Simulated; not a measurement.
# CdTe: from ε₂ to the dielectric constant ε∞

CdTe, cubic, space group F4̄3m (No. 216), a = 6.480 Å. The response was computed with LDA, for independent particles, on a mesh of 10 × 10 × 10 k-points with the bands interpolated in between, with Gaussian lines of 0.17 eV full width.

By the Kramers–Kronig relation, ε₂ at all energies fixes ε₁ at zero, which with the ions held still is ε∞.

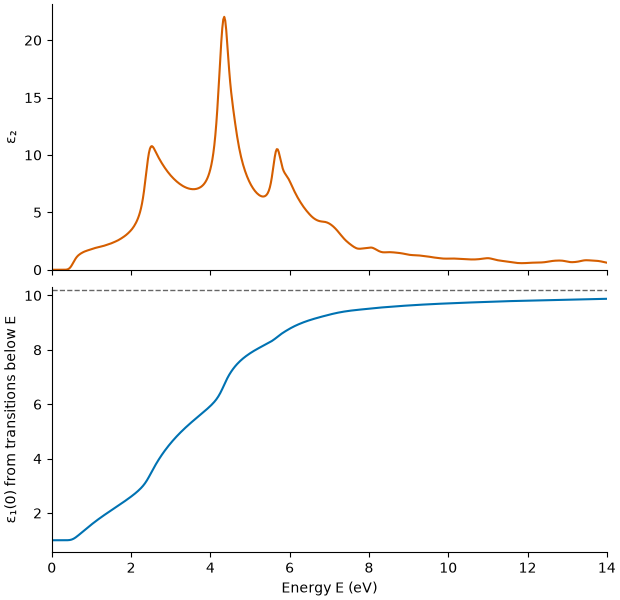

The lower curve adds up the transitions by ε₁(0) = 1 + (2/π) ∫ ε₂(E)/E dE, from zero to the energy on the axis. The dashed line marks where the run's own curve of ε₁ starts, 10.21. Half of what exceeds 1 is reached at 3.7 eV; transitions above 8 eV add 0.69. The integral ends at 9.88, so a small part comes from transitions beyond the plot. Weighted with E instead of 1/E, the same integral counts electrons: up to 14 eV it comes to 8.4 electrons for each CdTe.

Without local fields ε∞ as a rule comes out larger than with them. The attraction between electron and hole is left out; it would move strength to lower energies. Two errors of the gap work against each other: LDA as a rule makes it too small, and leaving out spin–orbit coupling, which is sizeable for Te, as a rule makes it too large.

Run time: 63 s on 4 threads of AMD EPYC (Zen 3), shared host (SCF, optical response and bands, LDA, CdTe, 2 atoms, k-mesh 6×6×6, cutoff 420 eV, dense mesh 10×10×10).
